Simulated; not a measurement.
# hypothetical Al4Co: which magnetic order is lowest, part 2 of 2

Aim: find out whether hypothetical Al4Co carries moments, and which collinear order costs least.

Plane-wave spin-polarised DFT; first run at PBE; each input names its own settings.

So far: The starting structure; Coarse relaxation; Relaxation. The relaxed cell has a = 5.569 Å (conventional setting).

## (4) Order 1, typed as ferro +

Level of this step: PBE; plane-wave spin-polarised DFT, collinear, default PAW files, self-consistent single point.

The density is converged from the given moments; the state reached depends on that start.

All moments start parallel, the simplest order.

input.yaml reads:

```yaml
crystal:
  lattice:
    - [-2.78450764, 2.78450764, 2.78450764]
    - [2.78450764, -2.78450764, 2.78450764]
    - [2.78450764, 2.78450764, -2.78450764]
  atoms:
    - { symbol: Co, position: [0.0, 0.0, 0.0], spin: 2.0 }
    - { symbol: Al, position: [0.0, 0.0, 0.5] }
    - { symbol: Al, position: [0.0, 0.5, 0.0] }
    - { symbol: Al, position: [0.5, 0.0, 0.0] }
    - { symbol: Al, position: [0.5, 0.5, 0.5] }
magnetization:
  spin_polarized: true
kpoints:
  mp_grid: { grid: [10, 10, 10] }
hamiltonian:
  xc: pbe
scf:
  occupations: { method: fermi_dirac, width: 0.1 }
  lower_state_search: "off"
checkpoint:
  write: ground.run
  compress: false
  write_wavefunctions: false
  write_every: 100000
output:
  write_density: true
  write_potential: true
  elf: true
  volumetric_format: npy
```

The run is started by

```sh
$ dft run input.yaml --threads 2 --pin off --max-ram 5120MiB --backend cpu --events-out ev --progress --plain --runs-dir out
```

Numbers of over 12 decimals in the logs are rounded to 6 here.

What it wrote:

```text
[...]
Crystal: 5 atoms, lattice volume = 86.359 Å³
Basis set: ecut = 420 eV, 1721 PW (Γ)
Bands: 21, of which v1, the nominal top of the filled ones, is band 15 counted from 1 (14 counted from 0)
Symmetry: 48 space group operations
[...]
k-points: 47 of 1000
[...]
Starting moments: Σ|m| = 2 μB on 1 of 5 sites
[...]
SCF iter   1: F=—  HF=-7279.566788 eV  |F-HF|=—  |Δ(HF+E_count)|=         —  Δρ=1.48e-1 (↑1.88e-2 ↓1.48e-1)  dr2=2.59e1  dr2_m=4.24e0  M=0.358 μB ∫|m|=0.523 μB  β_m=0.30  ethr=3.10e-3  ⟨swp⟩=6.5  Hψ=10322  notcnv=0
[...]
SCF iter  23: F=-7276.693739 eV  HF=-7276.693739 eV  |F-HF|=2.36e-10  |Δ(HF+E_count)|=  5.19e-10  Δρ=3.42e-7 (↑3.06e-7 ↓3.42e-7)  dr2=2.72e-10  dr2_m=2.13e-12  M=0.000 μB ∫|m|=0.000 μB  ethr=3.24e-12  ⟨swp⟩=1.0  Hψ=5331  notcnv=0
[...]
SCF 1 converged in 23 iterations: F = -7276.693739 eV  dr2 = 2.72e-10
[...]
SCF converged after 23 iterations
Magnetization: 0.0000 μB (14.5000 up, 14.5000 down)
Absolute magnetization: 0.0000 μB (∫|ρ↑−ρ↓|, with the PAW one-centre terms)
[...]
Per-site moments (μB) at R_I (Å): [(3.5210009563977776e-6, 0.994725), (2.3035860106987385e-7, 0.994725), (2.3035860108367445e-7, 0.994725), (2.3035860114567112e-7, 0.994725), (2.303586017265674e-7, 0.994725)]
Free energy (F): -7276.693739 eV
[...]
Internal energy: -7276.565496 eV  (E = F + TS)
E sigma→0 (E₀):  -7276.629618 eV
Entropy (-TS):   -0.128243 eV (-25.649 meV/atom)
Fermi energy:    7.779554 eV
[...]
--- Band table (eV; the first three rows and the last of 94) ---
  k-point 0 ↑: bands = [... 11 lower, 6.1161, 6.1161, 7.0712, 7.0712, 7.0712, 8.9344, 9.1901, 9.1901, ... 2 higher]
  k-point 1 ↑: bands = [... 11 lower, 6.0145, 6.0773, 7.1231, 7.1371, 7.1670, 9.1574, 9.3679, 9.4783, ... 2 higher]
  k-point 2 ↑: bands = [... 11 lower, 5.8106, 5.9537, 7.2421, 7.3423, 7.3734, 9.4183, 9.9083, 10.2338, ... 2 higher]
  k-point 46 ↓: bands = [... 11 lower, 5.3753, 5.3753, 7.1824, 7.1824, 11.3742, 11.3742, 11.3742, 12.3963, ... 2 higher]
```

Run time: 11 s. Hardware: 2 threads of Arm Neoverse V2, shared host; peak memory 0.42 GiB; 20 s of CPU time.

The site moment vanishes on all atoms.

The run ends non-magnetic by the rule used here (no moment over 0.15 μB; the largest is 0.000).

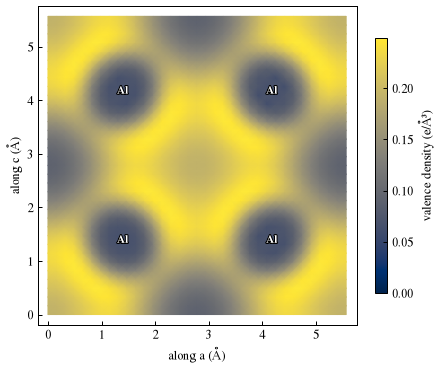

Valence density in the ac plane of the conventional cell at fractional y = 0.250, with atoms of Al within 0.2 Å of it. It is the smooth field of the valence electrons, not physical close to the nuclei.

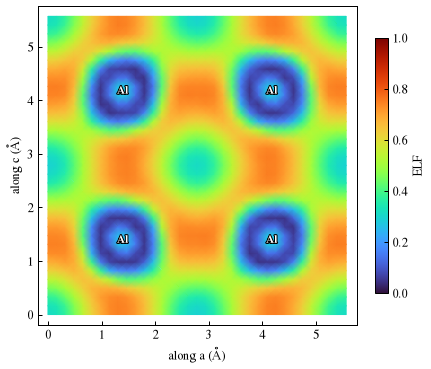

ELF in the ac plane of the conventional cell at fractional y = 0.250, with atoms of Al within 0.2 Å of it. It is the smooth field of the valence electrons, not physical close to the nuclei.

## (5) Run 2 (antiferro q=(0,0,1/2) +−)

Wavevectors q are in fractions of the reciprocal vectors of the first cell as typed.

Opposed moments come next; the k mesh has the same density, so that energies compare.

This order needs a doubled cell of 10 atoms.

input.yaml, the sections that differ from step 4:

```yaml
crystal:
  lattice:
    - [-2.78450764, 2.78450764, 2.78450764]
    - [2.78450764, -2.78450764, 2.78450764]
    - [5.56901528, 5.56901528, -5.56901528]
  atoms:
    - { symbol: Co, position: [0.0, 0.0, 0.0], spin: 2.0 }
    - { symbol: Co, position: [0.0, 0.0, 0.5], spin: -2.0 }
    - { symbol: Al, position: [0.0, 0.0, 0.25] }
    - { symbol: Al, position: [0.0, 0.0, 0.75] }
    - { symbol: Al, position: [0.0, 0.5, 0.0] }
    - { symbol: Al, position: [0.0, 0.5, 0.5] }
    - { symbol: Al, position: [0.5, 0.0, 0.0] }
    - { symbol: Al, position: [0.5, 0.0, 0.5] }
    - { symbol: Al, position: [0.5, 0.5, 0.25] }
    - { symbol: Al, position: [0.5, 0.5, 0.75] }
kpoints:
  mp_grid: { grid: [10, 10, 5] }
# magnetization, hamiltonian, scf, checkpoint: as in step 4
# output: removed
```

What it wrote:

```text
[...]
Crystal: 10 atoms, lattice volume = 172.717 Å³
Basis set: ecut = 420 eV, 3415 PW (Γ)
Bands: 41, of which v1, the nominal top of the filled ones, is band 29 counted from 1 (28 counted from 0)
Symmetry: 8 space group operations
[...]
k-points: 93 of 500
[...]
Starting moments: Σ|m| = 4 μB on 2 of 10 sites
Starting magnetic order: antiferromagnet; a translation exchanges its spin sublattices: spin-degenerate at every k-point
[...]
SCF iter   1: F=—  HF=-14559.132332 eV  |F-HF|=—  |Δ(HF+E_count)|=         —  Δρ=1.06e-1 (↑1.06e-1 ↓1.06e-1)  dr2=5.19e1  dr2_m=8.51e0  M=0.000 μB ∫|m|=1.011 μB  β_m=0.30  ethr=3.10e-3  ⟨swp⟩=10.4  Hψ=20645  notcnv=0  defer=40
[...]
SCF iter  22: F=-14553.387478 eV  HF=-14553.387478 eV  |F-HF|=4.03e-9  |Δ(HF+E_count)|=  1.09e-11  Δρ=8.86e-7 (↑8.86e-7 ↓8.86e-7)  dr2=4.27e-9  dr2_m=1.23e-11  M=0.000 μB ∫|m|=0.000 μB  ethr=4.21e-11  ⟨swp⟩=1.0  Hψ=7882  notcnv=0
[...]
SCF 1 converged in 22 iterations: F = -14553.387478 eV  dr2 = 4.27e-9
[...]
SCF converged after 22 iterations
Magnetization: 0.0000 μB (29.0000 up, 29.0000 down)
Absolute magnetization: 0.0000 μB (∫|ρ↑−ρ↓|, with the PAW one-centre terms)
[...]
Per-site moments (μB) at R_I (Å): [(-2.102719870019011e-6, 0.994725), (2.102719870019011e-6, 0.994725), (0, 0.994725), (0, 0.994725), (2.5698168919811254e-7, 0.994725), (-2.5698168919811254e-7, 0.994725), (2.5698168919811206e-7, 0.994725), (-2.5698168919811206e-7, 0.994725), (0, 0.994725), (0, 0.994725)]
Free energy (F): -14553.387478 eV
[...]
Internal energy: -14553.130994 eV  (E = F + TS)
E sigma→0 (E₀):  -14553.259236 eV
Entropy (-TS):   -0.256484 eV (-25.648 meV/atom)
Fermi energy:    7.779550 eV
[...]
```

It took 30 s on 2 threads; peak memory 0.98 GiB; 59 s of CPU time.

The site moment vanishes on all atoms.

The run ends non-magnetic by the rule used here (no moment over 0.15 μB; the largest is 0.000).

## (6) Summary of results

```
lowest state found        : non-magnetic
starts that kept a moment : 0 of 2
```

**Reading.** None of the 2 starts keeps a moment, so these runs find no magnetism at this level; orders in larger cells may still exist. The runs' energies spread over under 0.001 meV an atom. Over both relaxations the volume changed by +8.0 %. The shortest Co–Co distance went from 4.70 to 4.82 Å.

**Limits.** Only free energies at a smearing of 0.1 eV are compared; with states at the Fermi level the differences shift at zero width. Only the starts of this study were tried; further patterns, canted and longer-period orders are not in the ranking. The program's own search for lower states was off in the run that this rests on. The compound is invented; its stability against other structures was not tested.

[Logs and program files are shortened in this print: banners, set-up blocks, solver, clock and traceback lines can be left out without a mark of their own.]

[Logs are printed without paths, hosts, clocks, repeated set-up lines and the standing remarks that a program may print on its own settings, such as how far it seeks lower states.]

[Hosts, paths, dates, database ids (printed as entryN), source tags and the programs' standing remarks are cut or masked in the printed files.]

[Where a cell is said to come from a database of computed structures, the database is the Materials Project.]
